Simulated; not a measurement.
# Band structure of LuF₃

LuF₃ in the trigonal space group P3̄m1; a = 3.799 Å and c = 4.211 Å. The plot shows bands taken from an LDA calculation by the program (a plane-wave cutoff of 420 eV and 9 × 9 × 6 k-points). Dots are the computed points. Zero is the top of the valence band.

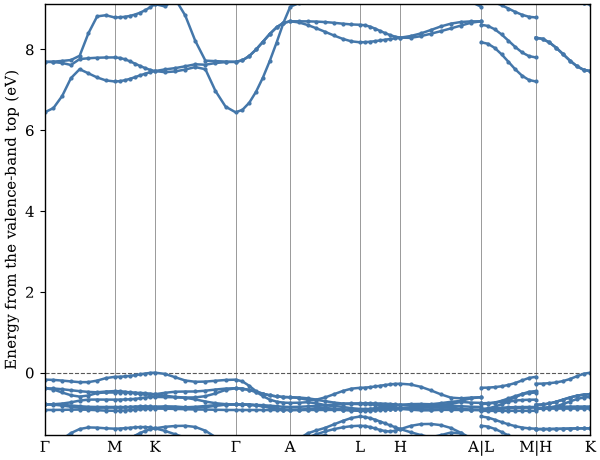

Along this path the valence-band top lies at K and the conduction-band bottom at Γ. The gap between them is 6.44 eV and indirect; the smallest vertical gap is 6.62 eV, at Γ. Gaps from LDA tend to fall short of measured ones, often by a third or more. The structure is taken as given: this run doesn't tell whether it is the form that the compound takes at room conditions.

| point | highest filled (eV) | lowest empty (eV) | difference (eV) |
| --- | --- | --- | --- |
| Γ | −0.17 | 6.44 | 6.62 |
| M | −0.10 | 7.21 | 7.31 |
| K | 0.00 | 7.46 | 7.46 |
| A | −0.61 | 8.70 | 9.30 |
| L | −0.37 | 8.18 | 8.55 |
| H | −0.27 | 8.29 | 8.57 |

What the underlying runs cost (LDA, LuF3, 4 atoms, k-mesh 9×9×6, cutoff 420 eV), all on 2 threads of Arm Neoverse V2, shared host:

| run | dense mesh | wall time |
| --- | --- | --- |
| cell relaxation | – | 6.2 s |
| SCF, dense-mesh levels and bands, from a saved state | 18×18×12 | 13 s |
